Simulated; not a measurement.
# Geometry relaxation, with input and output: CH₆ClNSi (part 1 of 2)

The run: geometry relaxation of CH₆ClNSi. Method and program: RKS PBE0-D4/def2-SVP.

The input holds or restrains some coordinates. Figures and captions count atoms from 1; the log counts them from 0 in places.

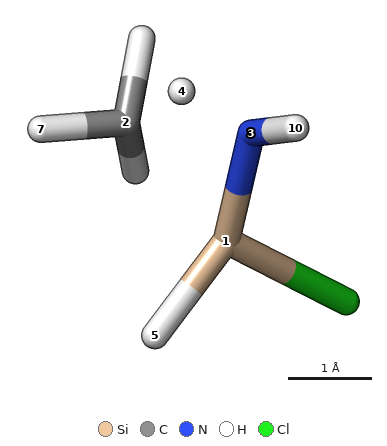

The structure as given in the input (stick view, seen at a tilt; atoms are numbered from 1 in the order of the input).

### Input
```yaml
crystal:
  periodic: [false, false, false]
  atoms:
    - {symbol: Si, position_ang: [-0.833100, -0.388700, -0.486100]}
    - {symbol: C, position_ang: [1.149300, 0.388500, -0.015200]}
    - {symbol: N, position_ang: [-1.181600, 0.183000, 1.024600]}
    - {symbol: H, position_ang: [0.118800, 0.521500, 0.885700]}
    - {symbol: H, position_ang: [-1.117600, 0.133700, -1.817200]}
    - {symbol: Cl, position_ang: [-0.734600, -2.396600, -0.831200]}
    - {symbol: H, position_ang: [1.277300, 1.376800, -0.443900]}
    - {symbol: H, position_ang: [1.595500, -0.320700, -0.708100]}
    - {symbol: H, position_ang: [1.787300, 0.298700, 0.868500]}
    - {symbol: H, position_ang: [-2.061300, 0.203700, 1.522800]}
basis:
  gaussian: {orbitals: def2-SVP}
hamiltonian: {xc: pbe0, dispersion: d4}
relax: {f_tol: 0.04, max_steps: 150, escape_saddle: false, constraints: [{distance: [1, 3]}, {distance: [0, 1]}, {distance: [2, 3]}]}
```

Machine: 4 threads of Arm Neoverse V1, 23 GiB of memory available, shared host.

Run as:
```bash
dft run in.yaml --threads 4 --pin off --events-out ev --progress --plain --max-ram 9574MiB
```

### The program's output
```
Functional definition: PBE0
  name "PBE0"
  cite "Adamo & Barone, J. Chem. Phys. 110, 6158 (1999) doi:10.1063/1.478522"
  cite "Perdew, Burke & Ernzerhof, Phys. Rev. Lett. 77, 3865 (1996) doi:10.1103/PhysRevLett.77.3865"
  parent pbe
  parameter a = 0.25
  parameter kappa = 0.804
  parameter beta = 0.06672455060314922
  exchange = (1 - a)*pbe_x(kappa = kappa, mu = beta*pi^2/3) + a*exact_x
  correlation = pbe_c(beta = beta)
997 factors; integrals over basis functions are off by at most 3.9e-4 eV
mean field evaluation 1: about -22996.2189 eV, gradient 6.4e1 eV
mean field evaluation 2: about -22976.3300 eV, gradient 1.0e2 eV
mean field evaluation 4: about -23005.1006 eV, gradient 6.7e0 eV
mean field evaluation 8: about -23005.2158 eV, gradient 2.3e-1 eV
mean field evaluation 16: about -23005.2159 eV, gradient 3.8e-5 eV
mean field -23005.21590090 eV, -845.4260908627 hartree, gradient 3.8e-5 eV, S^2 0.000000; 0 other end points of the search recorded, 0 dependent functions left out
the calculation of the forces begins
reference -23005.21592658 eV, -845.4260918065 hartree; 25, 25 occupied and 69, 69 virtual orbitals, 997 factors
relax step   1: F+E_penalty+E_count = -23005.39575427 eV  Δ(F+E_penalty+E_count) = +0.000e0 eV  max|allowed force component| = 9.538e-1 eV/Å  Δτ_max = 0.0000 Å  (27 SCF iters, accepted)
  distance C 1 - H 3 held at 1.375224 Å   reaction = -1.3671e0 eV/Å
  distance Si 0 - C 1 held at 2.180756 Å   reaction = +1.9383e0 eV/Å
  distance N 2 - H 3 held at 1.350894 Å   reaction = +8.1773e-1 eV/Å
these checks for a lower state are left out or cut short: starts, cluster_reference, orbital_swaps, neighbouring_geometries, increment
997 factors; integrals over basis functions are off by at most 6.7e-4 eV
mean field -23005.36139740 eV, -845.4314377604 hartree, gradient 1.9e-5 eV, S^2 0.000000; 0 other end points of the search recorded, 0 dependent functions left out
[... from here on the field's lines of each further geometry are left out, up to the last ...]
relax step   2: F+E_penalty+E_count = -23005.53865796 eV  Δ(F+E_penalty+E_count) = -1.429e-1 eV  max|allowed force component| = 3.513e-1 eV/Å  Δτ_max = 0.1262 Å  (29 SCF iters, accepted)
relax step   3: F+E_penalty+E_count = -23005.55865515 eV  Δ(F+E_penalty+E_count) = -2.000e-2 eV  max|allowed force component| = 2.880e-1 eV/Å  Δτ_max = 0.0840 Å  (26 SCF iters, accepted)
relax step   4: F+E_penalty+E_count = -23005.57461491 eV  Δ(F+E_penalty+E_count) = -1.596e-2 eV  max|allowed force component| = 1.994e-1 eV/Å  Δτ_max = 0.0622 Å  (25 SCF iters, accepted)
relax step   5: F+E_penalty+E_count = -23005.58840381 eV  Δ(F+E_penalty+E_count) = -1.379e-2 eV  max|allowed force component| = 2.048e-1 eV/Å  Δτ_max = 0.1009 Å  (26 SCF iters, accepted)
relax step   6: F+E_penalty+E_count = -23005.58132761 eV  Δ(F+E_penalty+E_count) = +7.076e-3 eV  max|allowed force component| = 4.263e-1 eV/Å  Δτ_max = 0.1098 Å  (28 SCF iters, rejected (line search))
relax step   7: F+E_penalty+E_count = -23005.59516470 eV  Δ(F+E_penalty+E_count) = -6.761e-3 eV  max|allowed force component| = 4.291e-2 eV/Å  Δτ_max = 0.0535 Å  (25 SCF iters, accepted)
relax step   8: F+E_penalty+E_count = -23005.59851952 eV  Δ(F+E_penalty+E_count) = -3.355e-3 eV  max|allowed force component| = 6.284e-2 eV/Å  Δτ_max = 0.0748 Å  (25 SCF iters, accepted)
relax step   9: F+E_penalty+E_count = -23005.59820323 eV  Δ(F+E_penalty+E_count) = +3.163e-4 eV  max|allowed force component| = 2.696e-1 eV/Å  Δτ_max = 0.1165 Å  (25 SCF iters, rejected (line search))
relax step  10: F+E_penalty+E_count = -23005.59906461 eV  Δ(F+E_penalty+E_count) = -5.451e-4 eV  max|allowed force component| = 1.017e-1 eV/Å  Δτ_max = 0.0583 Å  (26 SCF iters, accepted)
relax step  11: F+E_penalty+E_count = -23005.60043814 eV  Δ(F+E_penalty+E_count) = -1.374e-3 eV  max|allowed force component| = 1.817e-1 eV/Å  Δτ_max = 0.0609 Å  (26 SCF iters, accepted)
relax step  12: F+E_penalty+E_count = -23005.60278218 eV  Δ(F+E_penalty+E_count) = -2.344e-3 eV  max|allowed force component| = 8.972e-2 eV/Å  Δτ_max = 0.0330 Å  (25 SCF iters, accepted)
relax step  13: F+E_penalty+E_count = -23005.60298766 eV  Δ(F+E_penalty+E_count) = -2.055e-4 eV  max|allowed force component| = 7.290e-2 eV/Å  Δτ_max = 0.0249 Å  (26 SCF iters, accepted)
the calculation of the forces begins
reference -23005.42570585 eV, -845.4338010523 hartree; 25, 25 occupied and 69, 69 virtual orbitals, 998 factors
relax step  14: F+E_penalty+E_count = -23005.60356480 eV  Δ(F+E_penalty+E_count) = -5.771e-4 eV  max|allowed force component| = 2.695e-2 eV/Å  Δτ_max = 0.0329 Å  (26 SCF iters, accepted)
  distance C 1 - H 3 held at 1.375224 Å   reaction = -1.6380e0 eV/Å
  distance Si 0 - C 1 held at 2.180756 Å   reaction = +1.5887e0 eV/Å
  distance N 2 - H 3 held at 1.350894 Å   reaction = +1.2640e0 eV/Å
998 factors; integrals over basis functions are off by at most 3.6e-4 eV
mean field evaluation 96: about -23005.4256 eV, gradient 2.1e-1 eV
```

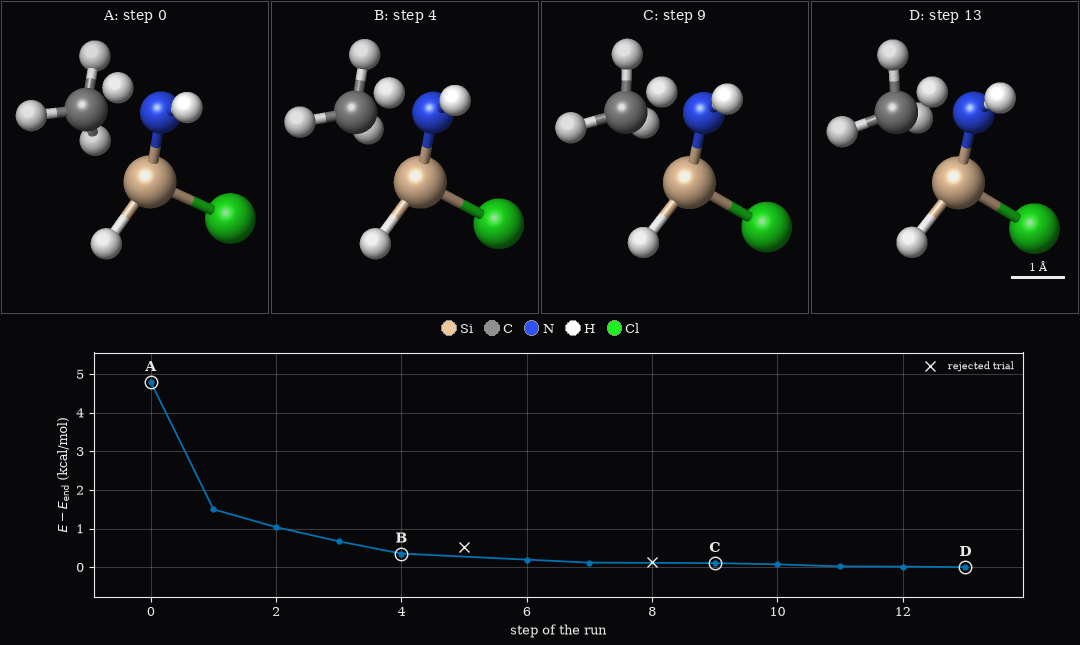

Frames of the restrained relaxation (ball-and-stick view, seen at a tilt) above the curves, on which the letters mark them (the first geometry is step 0 here and step 1 in the log).

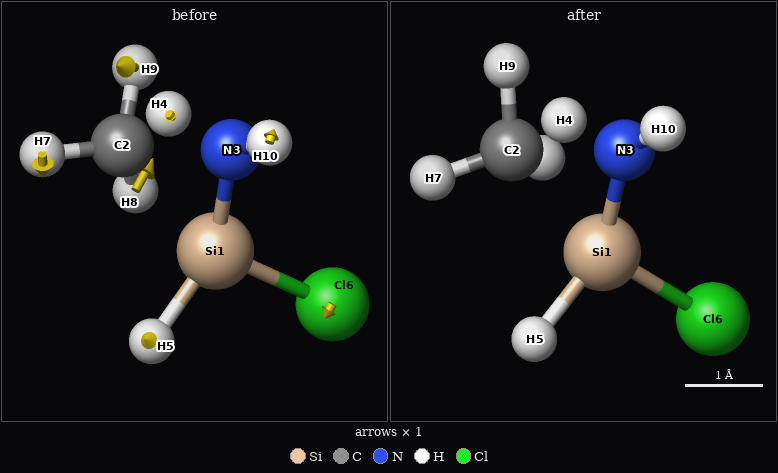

Before (left) and after (right) the restrained relaxation, at one scale (ball-and-stick view, seen at a tilt). The yellow arrows give the displacements, at true length. Over 13 geometry steps the energy falls by 4.79 kcal/mol. The largest force component goes from 0.95 to 0.027 eV/Å. The line search rejected the trial steps at points 5, 8 (counted from 0) and went back. The largest moves after the best rigid fit, 0.52 Å, are those of H8 and H9. Largest moves by element: H 0.52 Å, Cl 0.23 Å, C 0.08 Å, N 0.06 Å, Si 0.04 Å. Among the contacts that change: Si1–Cl6 2.040 → 2.075 Å, Si1–H5 1.458 → 1.490 Å, C2–H9 1.094 → 1.112 Å, C2–H7 1.085 → 1.100 Å. Among the angles that change: Si1–N3–H10 129.9° → 140.3°, N3–Si1–H5 132.0° → 126.6°, H7–C2–H8 107.1° → 110.5°. (Atoms are counted from 1 in the order of the input.)

```
mean field -23005.42567985 eV, -845.4338000971 hartree, gradient 4.2e-5 eV, S^2 0.000000; 1 other end points of the search recorded, 0 dependent functions left out
the calculation of the forces begins
reference -23005.42570585 eV, -845.4338010523 hartree; 25, 25 occupied and 69, 69 virtual orbitals, 998 factors
Total energy: -23005.60359080 eV, -845.4403382036 hartree
Atom 0 at    -0.847748    -0.360213    -0.505212 Å, force     1.483662     0.529009     0.283668 eV/Å
Atom 1 at     1.168515     0.352938    -0.078840 Å, force    -0.221786    -0.560688    -1.375286 eV/Å
Atom 2 at    -1.174680     0.112935     1.037922 Å, force     1.219561     0.253870    -0.193422 eV/Å
Atom 3 at     0.130018     0.388710     0.821983 Å, force    -2.463106    -0.214013     1.265208 eV/Å
Atom 4 at    -1.282631     0.324358    -1.755147 Å, force    -0.012756    -0.003485     0.004438 eV/Å
Atom 5 at    -0.738903    -2.357631    -1.057116 Å, force    -0.004477     0.003118     0.006281 eV/Å
Atom 6 at     1.362433     1.175126    -0.783889 Å, force    -0.006375    -0.004613    -0.002653 eV/Å
Atom 7 at     1.827092    -0.501594    -0.293462 Å, force     0.001481    -0.002616     0.003464 eV/Å
Atom 8 at     1.494787     0.726282     0.916534 Å, force     0.007888     0.002440     0.005999 eV/Å
Atom 9 at    -1.938882     0.138990     1.697128 Å, force    -0.004091    -0.003022     0.002304 eV/Å
Dipole moment:     0.144191     0.294732     0.063753 e Å
```

### Trajectory as extended XYZ (Å, eV, eV/Å), 14 frames, from step=1 to step=14
```
10
Properties=species:S:1:pos:R:3:forces:R:3 step=1 energy=-23005.39575
Si   -0.8331   -0.3887   -0.4861    2.0000   0.8054   1.3724
C     1.1493    0.3885   -0.0152   -0.4273  -0.3141  -1.3155
N    -1.1816    0.1830    1.0246    0.3259   0.3278   0.0298
H     0.1188    0.5215    0.8857   -2.1761  -0.6215   0.3627
H    -1.1176    0.1337   -1.8172   -0.1776   0.4082  -0.4811
Cl   -0.7346   -2.3966   -0.8312   -0.0018  -0.6692  -0.1225
H     1.2773    1.3768   -0.4439    0.1093   0.4969  -0.2363
H     1.5955   -0.3207   -0.7081    0.4366  -0.4226  -0.3724
H     1.7873    0.2987    0.8685   -0.0444  -0.1495   0.4649
H    -2.0613    0.2037    1.5228   -0.0446   0.1386   0.2980
10
Properties=species:S:1:pos:R:3:forces:R:3 step=2 energy=-23005.53866
Si   -0.8246   -0.4054   -0.4577    1.4005   0.4416   0.3608
C     1.1630    0.4005   -0.0629    0.0377  -0.8118  -1.0636
N    -1.1993    0.1769    1.0438    0.5958   0.0356  -0.3975
H     0.0984    0.4667    0.8052   -1.9404  -0.0308   1.0291
H    -1.1310    0.1707   -1.7878   -0.1037   0.0786  -0.1068
Cl   -0.7615   -2.4505   -0.8210    0.0415   0.0849  -0.0039
H     1.3215    1.4154   -0.4527   -0.1542   0.0461   0.0173
H     1.7166   -0.2922   -0.7293   -0.0989   0.0164   0.1316
H     1.6935    0.2863    0.9054   -0.1295   0.0240  -0.0552
H    -2.0766    0.2314    1.5568    0.3513   0.1154   0.0882
```

Timing: the PBE0-D4/def2-SVP run behind this (10 atoms in its input) needed 20 s of wall time on 4 threads of Arm Neoverse V1. The machine was shared with other jobs. The program was a development build.
